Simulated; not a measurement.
# Ti₂Al₆O: single-point calculation

The run: single-point calculation of Ti₂Al₆O (slab, 9 atoms in the cell). Method and program: DFT PBE+D3(BJ), scalar-relativistic, plane waves, PAW, PAW set soft_1, no spin polarisation.

The structure derives from a Materials Project entry. Figures and captions count atoms from 1; the log counts them from 0 in places.

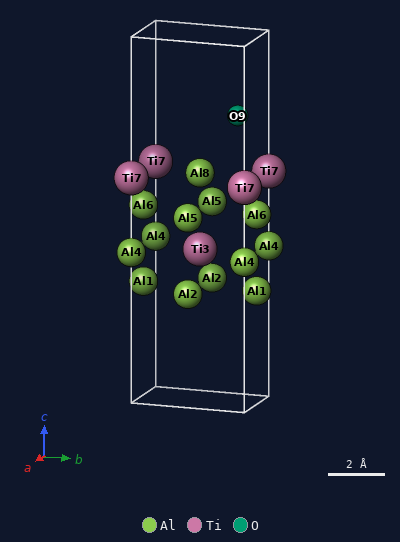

The structure as given in the input (ball-and-stick view of the cell of the calculation, with the vacuum cut short, seen slightly off an axis; atoms are numbered from 1 in the order of the input). An atom can appear more than once, as a periodic image.

## Input
```yaml
crystal:
  lattice:
    - [5.0241861184, 0.0, 0.0]
    - [2.1588814492, 4.5367033229, 0.0]
    - [0.0, 0.0, 21.118711459]
  atoms:
    - { symbol: Al, position: [0.5, 0.0, 0.1894054951] }
    - { symbol: Al, position: [0.0, 0.5, 0.1894054951] }
    - { symbol: Ti, position: [0.5, 0.5, 0.2529248171] }
    - { symbol: Al, position: [0.0, 0.0, 0.2529248171] }
    - { symbol: Al, position: [0.0, 0.5, 0.3208670637] }
    - { symbol: Al, position: [0.5, 0.0, 0.3208670637] }
    - { symbol: Ti, position: [0.0, 0.0, 0.3814982025] }
    - { symbol: Al, position: [0.5, 0.5, 0.3844321409] }
    - { symbol: O, position: [0.5, 0.8333333333, 0.4886051632] }
basis:
  ecutwfc: 420
kpoints:
  mp_grid: { grid: [6, 6, 1] }
hamiltonian:
  xc: pbe
  pseudopotentials: { kind: paw, paw: { folder: soft_1 } }
  dispersion: d3bj
scf:
  occupations: { method: gaussian, width: 0.1 }
output:
  forces: true
  eigenvalues: true
efield:
  axis: 3
  dipole_correction: true
  ramp_width: 0.04
```

Machine: 1 thread of Arm Neoverse V2, 24 GiB of memory available, shared host.

Command:
```bash
dft run input.yaml --threads 1 --pin off --max-ram 3072MiB --backend cpu --events-out ev --progress --plain --runs-dir out
```

## Output
```
Engine: dft, aarch64-unknown-linux-gnu
Pseudopotentials: kind: paw
Pseudopotential: Al, paw, valence charge 3, recommended cutoff 420 eV (normal), [file]
Pseudopotential: Ti, paw, valence charge 12, recommended cutoff 420 eV (normal), [file]
Pseudopotential: O, paw, valence charge 6, recommended cutoff 420 eV (normal), [file]
Functional definition: PBE
  parameter kappa = 0.804
  parameter beta = 0.06672455060314922
  exchange = pbe_x(kappa = kappa, mu = beta*pi^2/3)
  correlation = pbe_c(beta = beta)
Crystal: 9 atoms, lattice volume = 481.364 Å³
Basis set: ecut = 420 eV, 9393 PW (Γ), exchange–correlation on 72×72×288 points (8 copies of the dense FFT grid, shifted against one another)
Bands: 33, of which v1, the nominal top of the filled ones, is band 24 counted from 1 (23 counted from 0)
Symmetry: 1 space group operations
Space group: P1 (ITA 1), of the structure as read, at distance tolerance 7.8e-5 Å
k-points: 20 of 36 (time reversal used)
Non-local potential: Al, projectors of the file, l = 0: 2, l = 1: 2, l = 2: 1
Non-local potential: Ti, projectors of the file, l = 0: 3, l = 1: 2, l = 2: 3, l = 3: 1
Non-local potential: O, projectors of the file, l = 0: 2, l = 1: 2, l = 2: 1
PAW form: soft (Blöchl's): semilocal exchange-correlation on the pseudo side does not see the compensation charge
PAW one-centre angular grid: Al, 110 points (default); XC on 64 Gauss nodes
PAW one-centre angular grid: Ti, 590 points (default); XC on 64 Gauss nodes
PAW one-centre angular grid: O, 110 points (default); XC on 64 Gauss nodes
Initial density: superposition of atomic densities (neutral atoms: chi_scale 0, normalization atom)
Initial wavefunctions: pseudopotential atomic-orbital guess
Functional: x = pbe(κ = 0.804, μ = 0.2195149727645171), c = pbe(β = 0.06672455060314922)
SCF iter   1: F=—  HF=-8792.477523 eV  |F-HF|=—  |Δ(HF+E_count)|=         —  Δρ=5.39e-2  dr2=3.21e1  ethr=3.10e-3  p=0.000 e·Å  D=2.39e-7 V/Å  ΔV_dip=-0.00 eV  dr2_dipole=4.60e0  V_vac-E_F(+/−)=7.57/7.57 eV  ⟨swp⟩=8.6  Hψ=3495  notcnv=0
efield: sawtooth ramp at fractional position 0.8190 (placed from the atoms, in the widest stretch of the axis that holds none; the zero of the levels goes with the place), width 0.0400; the density the first Hamiltonian is built on has a dipole p = 0.000 e·Å; the dipole correction subtracts the counter field D = 2.39e-7 V/Å, which shifts the + side's vacuum level by -0.00 eV against the − side's; the planar-averaged density in the ramp window peaks in size at 1.0e-6 e/Å³
preconditioner: auto → LDOS  [metal: Δε(μ)=0.068 eV  Ē_g=4.532 eV  σ=0.100 eV  W_gap=0.34  n_scr=62 (ndim 8)  ℏωp=9.3 eV  f_vac=0.553  D(μ)=5.74/eV (n_scr^D=20)  β→1.0]
SCF iter   2: F=—  HF=-8807.780377 eV  |F-HF|=—  |Δ(HF+E_count)|=    1.53e1  Δρ=1.44e-1  dr2=2.72e2  ethr=3.10e-3  p=-0.887 e·Å  D=-3.33e-1 V/Å  ΔV_dip=7.04 eV  dr2_dipole=6.32e1  V_vac-E_F(+/−)=9.34/2.30 eV  ⟨swp⟩=6.3  Hψ=2106  notcnv=0  defer=48  recentre
SCF iter   3: F=—  HF=-8790.315944 eV  |F-HF|=—  |Δ(HF+E_count)|=    1.75e1  Δρ=4.48e-2  dr2=2.46e1  ethr=3.10e-3  p=-0.007 e·Å  D=-2.56e-3 V/Å  ΔV_dip=0.05 eV  dr2_dipole=6.10e0  V_vac-E_F(+/−)=6.34/6.28 eV  ⟨swp⟩=4.0  Hψ=1914  notcnv=0  defer=32
SCF iter   4: F=—  HF=-8788.142139 eV  |F-HF|=—  |Δ(HF+E_count)|=    2.17e0  Δρ=1.82e-2  dr2=6.42e0  ethr=3.10e-3  p=-0.244 e·Å  D=-9.18e-2 V/Å  ΔV_dip=1.94 eV  dr2_dipole=1.60e0  V_vac-E_F(+/−)=6.74/4.80 eV  ⟨swp⟩=2.1  Hψ=1292  notcnv=0  defer=34
SCF iter   5: F=—  HF=-8787.976214 eV  |F-HF|=—  |Δ(HF+E_count)|=   1.66e-1  Δρ=2.78e-2  dr2=8.00e0  ethr=3.10e-3  p=-0.388 e·Å  D=-1.46e-1 V/Å  ΔV_dip=3.08 eV  dr2_dipole=1.36e0  V_vac-E_F(+/−)=7.42/4.33 eV  ⟨swp⟩=2.0  Hψ=929  notcnv=0  defer=36
SCF iter   6: F=—  HF=-8788.063974 eV  |F-HF|=—  |Δ(HF+E_count)|=   8.78e-2  Δρ=2.23e-2  dr2=4.69e0  ethr=3.10e-3  p=-0.415 e·Å  D=-1.56e-1 V/Å  ΔV_dip=3.29 eV  dr2_dipole=5.60e-1  V_vac-E_F(+/−)=7.32/4.03 eV  ⟨swp⟩=2.0  Hψ=1098  notcnv=0  defer=36
SCF iter   7: F=—  HF=-8788.079664 eV  |F-HF|=—  |Δ(HF+E_count)|=   1.57e-2  Δρ=2.30e-2  dr2=5.36e0  ethr=3.10e-3  p=-0.411 e·Å  D=-1.55e-1 V/Å  ΔV_dip=3.26 eV  dr2_dipole=7.36e-1  V_vac-E_F(+/−)=7.34/4.08 eV  ⟨swp⟩=1.4  Hψ=822  notcnv=0  defer=36
SCF iter   8: F=—  HF=-8787.984624 eV  |F-HF|=—  |Δ(HF+E_count)|=   9.50e-2  Δρ=1.88e-2  dr2=3.99e0  ethr=3.10e-3  p=-0.407 e·Å  D=-1.53e-1 V/Å  ΔV_dip=3.23 eV  dr2_dipole=6.62e-1  V_vac-E_F(+/−)=7.40/4.17 eV  ⟨swp⟩=1.0  Hψ=623  notcnv=0  defer=36
SCF iter   9: F=—  HF=-8787.828968 eV  |F-HF|=—  |Δ(HF+E_count)|=   1.56e-1  Δρ=3.65e-3  dr2=1.77e-1  ethr=3.10e-3  p=-0.430 e·Å  D=-1.62e-1 V/Å  ΔV_dip=3.41 eV  dr2_dipole=2.76e-2  V_vac-E_F(+/−)=7.61/4.20 eV  ⟨swp⟩=1.0  Hψ=633  notcnv=0  defer=36
SCF iter  10: F=—  HF=-8787.825501 eV  |F-HF|=—  |Δ(HF+E_count)|=   3.47e-3  Δρ=1.39e-3  dr2=2.82e-2  ethr=3.69e-4  p=-0.432 e·Å  D=-1.62e-1 V/Å  ΔV_dip=3.43 eV  dr2_dipole=5.64e-3  V_vac-E_F(+/−)=7.64/4.21 eV  ⟨swp⟩=1.8  Hψ=943  notcnv=0  defer=36
SCF iter  11: F=—  HF=-8787.823917 eV  |F-HF|=—  |Δ(HF+E_count)|=   1.58e-3  Δρ=5.42e-4  dr2=3.36e-3  ethr=5.87e-5  p=-0.437 e·Å  D=-1.64e-1 V/Å  ΔV_dip=3.47 eV  dr2_dipole=6.17e-4  V_vac-E_F(+/−)=7.67/4.20 eV  ⟨swp⟩=1.9  Hψ=876  notcnv=0  defer=36
SCF iter  12: F=—  HF=-8787.823861 eV  |F-HF|=—  |Δ(HF+E_count)|=   5.60e-5  Δρ=1.07e-4  dr2=7.90e-5  ethr=6.99e-6  p=-0.436 e·Å  D=-1.64e-1 V/Å  ΔV_dip=3.46 eV  dr2_dipole=9.39e-6  V_vac-E_F(+/−)=7.66/4.20 eV  ⟨swp⟩=1.2  Hψ=654  notcnv=0  defer=36
SCF iter  13: F=—  HF=-8787.824043 eV  |F-HF|=—  |Δ(HF+E_count)|=   1.82e-4  Δρ=4.54e-5  dr2=1.72e-5  ethr=1.65e-7  p=-0.436 e·Å  D=-1.64e-1 V/Å  ΔV_dip=3.46 eV  dr2_dipole=1.94e-6  V_vac-E_F(+/−)=7.66/4.20 eV  ⟨swp⟩=2.0  Hψ=842  notcnv=0  defer=36
SCF iter  14: F=—  HF=-8787.824045 eV  |F-HF|=—  |Δ(HF+E_count)|=   1.11e-6  Δρ=1.24e-5  dr2=8.40e-7  ethr=3.59e-8  p=-0.436 e·Å  D=-1.64e-1 V/Å  ΔV_dip=3.46 eV  dr2_dipole=2.32e-9  V_vac-E_F(+/−)=7.66/4.20 eV  ⟨swp⟩=1.8  Hψ=765  notcnv=0  defer=36
SCF iter  15: F=—  HF=-8787.824045 eV  |F-HF|=—  |Δ(HF+E_count)|=   2.77e-7  Δρ=1.33e-5  dr2=2.03e-6  ethr=1.75e-9  p=-0.436 e·Å  D=-1.64e-1 V/Å  ΔV_dip=3.46 eV  dr2_dipole=4.54e-7  V_vac-E_F(+/−)=7.66/4.20 eV  ⟨swp⟩=2.1  Hψ=967  notcnv=0  defer=36
SCF iter  16: F=—  HF=-8787.824045 eV  |F-HF|=—  |Δ(HF+E_count)|=   2.06e-8  Δρ=5.74e-6  dr2=3.20e-7  ethr=1.75e-9  p=-0.436 e·Å  D=-1.64e-1 V/Å  ΔV_dip=3.46 eV  dr2_dipole=5.56e-8  V_vac-E_F(+/−)=7.66/4.20 eV  ⟨swp⟩=1.1  Hψ=627  notcnv=0  defer=36
SCF iter  17: F=-8787.824045 eV  HF=-8787.824045 eV  |F-HF|=3.49e-8  |Δ(HF+E_count)|=   4.73e-9  Δρ=1.87e-6  dr2=3.55e-8  ethr=2.08e-10  p=-0.436 e·Å  D=-1.64e-1 V/Å  ΔV_dip=3.46 eV  dr2_dipole=5.71e-9  V_vac-E_F(+/−)=7.66/4.20 eV  ⟨swp⟩=17.1  Hψ=3022  notcnv=0
SCF 1 converged in 17 iterations: F = -8787.824045 eV  dr2 = 3.55e-8
  greatest PAW one-centre occupation: 0.999 electrons in one spin orbital (limit 2), on the Ti atom at site 6 (counted from 0), in its partial waves of l = 0
```

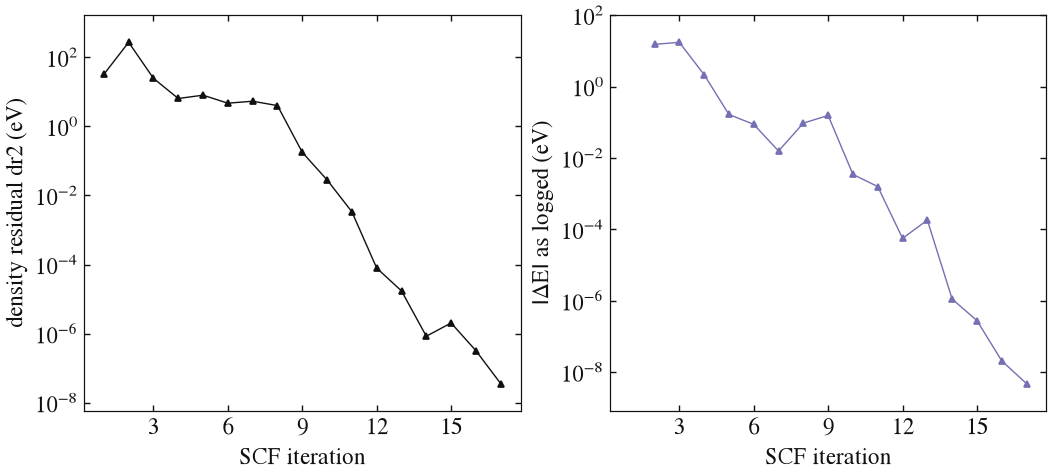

Convergence of the self-consistent field: density residual dr2 and size of the energy change against the SCF iteration. The residual falls unevenly and jumps up by a factor of two or more 2 times on the way down.

```
SCF converged after 17 iterations
Free energy (F): -8787.824045 eV
Harris-Foulkes:  -8787.824045 eV  (|F-HF|=3.49e-8)
Internal energy: -8787.784047 eV  (E = F + TS)
E sigma→0 (E₀):  -8787.804046 eV
Entropy (-TS):   -0.039997 eV (-4.444 meV/atom)
Fermi energy:    -1.621018 eV
Dipole field:    D = -0.164100 V/Å  (p = -0.436536 e·Å, saw-weighted, corrected)
Work function:   Φ+ = 7.6640 eV   Φ− = 4.1984 eV
Levels:          The Fermi level and band energies are counted from a zero that moves with the ramp; work functions are not
--- Per-component energies (eV) ---
  E_band       = -812.072438
  E_kinetic    = 846.559406
  E_local      = -17928.024428  (includes V_loc(G=0)·N_el)
  E_nonlocal   = 236.847364
  E_hartree    = 8493.805783
  E_xc         = -520.567032
  E_vxc        = -544.272169  (∫ρ·V_xc dr)
  E_paw        = -5061.354682  (= ΣΔE_a)
  E_vpaw       = -408.261626  (= ΣTr[D̂ρ^β])
  E_aug_tail   = 0.000527  (compensation charges beyond the density's cutoff)
  E_efield     = 0.035818  (sawtooth field / dipole correction)
  E_vefield    = -2.540862  (∫n·V_field dr)
  E_ewald      = 5146.986383
  E_disp       = -2.073186  (pairwise vdW)
  E_smearing   = -0.039997  (= −TS)
  E_closure    = 0.000000  (closes the sum)
  Σ components = -8787.824045   (vs F -8787.824045, Δ=0.00e0)
--- Forces (eV/Å), atoms counted from 1 ---
  atom   1  Al    -0.00378001    -0.00508537     0.49590229
  atom   2  Al    -0.02443691    -0.00996997     0.51036307
  atom   3  Ti     0.01015071     0.05050761    -0.13141761
  atom   4  Al    -0.01228569     0.03048367    -0.59148927
  atom   5  Al     0.01428196    -0.00884495    -0.03273153
  atom   6  Al     0.01008469    -0.00539863    -0.15230520
  atom   7  Ti     0.40589275    -0.19536061     1.64134508
  atom   8  Al     0.47565955     0.70217224     1.41000991
  atom   9  O     -0.87557458    -0.55850615    -3.14972553
  max |Σ_I F_I| component: 4.88e-5 eV/Å
--- Band table (eV; the first three rows and the last of 20) ---
  k-point 0: bands = ["-58.6466", "-58.2412", "-35.0241", "-34.9283", "-34.8142", "-34.6719", "-34.4678", "-34.4527", "-16.6635", "-10.7202", "-8.3855", "-5.5674", "-4.9643", "-4.6626", "-3.7817", "-3.7556", "-3.6696", "-2.8447", "-2.8025", "-2.7802", "-2.6238", "-2.1175", "-2.0218", "-1.8495", "-1.8013", "-1.6444", "-1.0599", "-0.4299", "0.0366", "0.2081", "0.4060", "0.4705", "0.8341"]
  k-point 1: bands = ["-58.6466", "-58.2412", "-35.0240", "-34.9284", "-34.8146", "-34.6718", "-34.4680", "-34.4530", "-16.6625", "-10.5199", "-8.2102", "-6.2878", "-5.4677", "-4.5643", "-4.1832", "-3.9050", "-3.2691", "-2.9922", "-2.7477", "-2.4242", "-2.3311", "-2.2067", "-2.0297", "-1.9035", "-1.6898", "-1.5790", "-0.9546", "-0.6172", "-0.0539", "0.1007", "0.2661", "0.6254", "0.7569"]
  k-point 2: bands = ["-58.6466", "-58.2412", "-35.0240", "-34.9287", "-34.8154", "-34.6716", "-34.4685", "-34.4536", "-16.6604", "-9.9320", "-7.9092", "-7.4650", "-5.8194", "-5.0683", "-4.5786", "-4.2770", "-3.2466", "-2.9514", "-2.6202", "-2.2888", "-2.2109", "-1.9848", "-1.9595", "-1.7256", "-1.5464", "-1.1864", "-1.0959", "-0.5685", "-0.1051", "0.0028", "0.1639", "0.5782", "0.9030"]
  k-point 19: bands = ["-58.6466", "-58.2412", "-35.0239", "-34.9294", "-34.8146", "-34.6716", "-34.4693", "-34.4533", "-16.6580", "-9.1498", "-8.2693", "-7.0215", "-6.8882", "-5.7103", "-4.6260", "-3.7940", "-3.7158", "-3.4824", "-2.7882", "-2.1981", "-2.0299", "-2.0202", "-1.9368", "-1.2021", "-1.1616", "-1.1006", "-0.9590", "-0.8688", "-0.6356", "-0.3349", "-0.1669", "0.6696", "0.8682"]
```

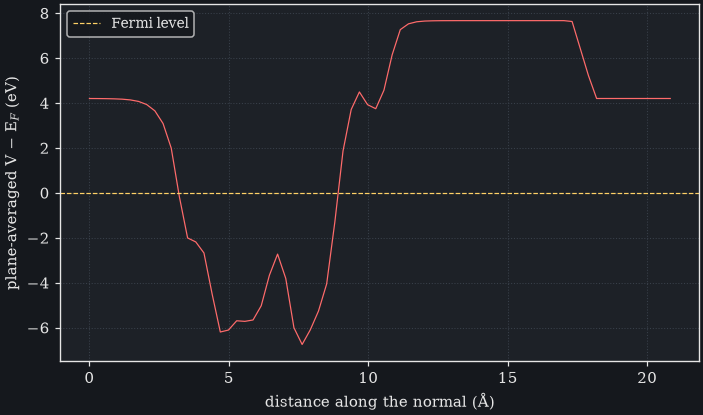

Plane average of the electrostatic potential energy of an electron across the cell, from the Fermi level. The vacuum level lies 7.66 eV above the Fermi level on the upper side and 4.20 eV on the lower.

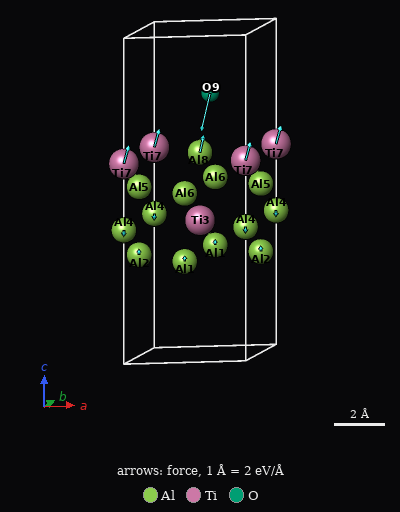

Forces on the atoms as teal arrows (ball-and-stick view of the cell of the calculation, with the vacuum cut short, seen slightly off an axis; atoms are numbered from 1 in the order of the input); the smallest are left out. The largest act on O9 (3.32 eV/Å); Ti7 (1.70 eV/Å); Al8 (1.65 eV/Å). The geometry is not a stationary point of this energy.

## Summary

```json
{"quantity": "outcome", "value": "converged"}
{"quantity": "electrons treated", "value": "48"}
{"quantity": "free energy", "value": "−8787.8240 eV"}
{"quantity": "work function, top face", "value": "7.66 eV"}
{"quantity": "work function, bottom face", "value": "4.20 eV"}
{"quantity": "Fermi energy", "value": "−1.621 eV"}
{"quantity": "gap on the k-point mesh", "value": "none (metallic)"}
{"quantity": "work function (upper face)", "value": "7.66 eV"}
{"quantity": "largest force (length of the vector)", "value": "3.317 eV/Å"}
{"quantity": "wall time", "value": "35 s"}
{"quantity": "peak memory", "value": "0.64 GiB"}
```
